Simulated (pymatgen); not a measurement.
# FeO: X-ray and neutron lines compared

FeO, monoclinic, space group C2/m (No. 12), a = 5.365 Å, b = 3.049 Å, c = 5.275 Å and β = 92.5° (computed by DFT). The two patterns below are simulations from the same structure, for Mo Kα radiation (0.7107 Å) and neutrons of 1.494 Å (without magnetic scattering). The axis d doesn’t depend on the wavelength, so lines of the same planes stand at the same place.

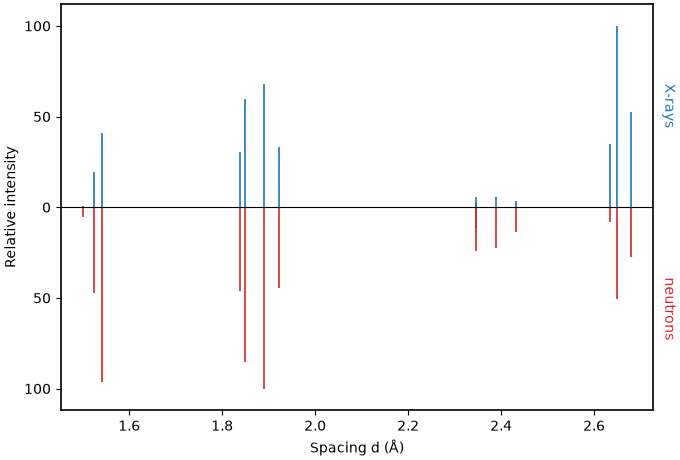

In the range that both cover, (110) (d = 2.650 Å) is the strongest line with X-rays and (112̄) (d = 1.889 Å) with neutrons. (310) goes from 41 % with X-rays to 96 % with neutrons. (110) goes from 100 % with X-rays to 50 % with neutrons. X-rays scatter from electrons, so Fe with 26 of them outweighs O with 8, and the atoms' scattering falls off towards small d. Neutrons scatter from nuclei, without such a fall-off, and with scattering lengths that have nothing to do with the number of electrons: 9.4 fm for Fe and 5.8 fm for O. The X-ray pattern was computed with the atoms at rest, the neutron pattern with B factors of 0.4 to 0.6 Å². Both patterns are scaled to their strongest line in the range shown; lines under about 1 % are missing. The run says nothing on whether this crystal structure is the stable one.

What the underlying runs cost (pymatgen, FeO), all on 1 thread of Arm Neoverse V2, shared host:

| run | wall time |
| --- | --- |
| X-ray powder pattern | 1.4 s |
| neutron powder pattern | 1.3 s |
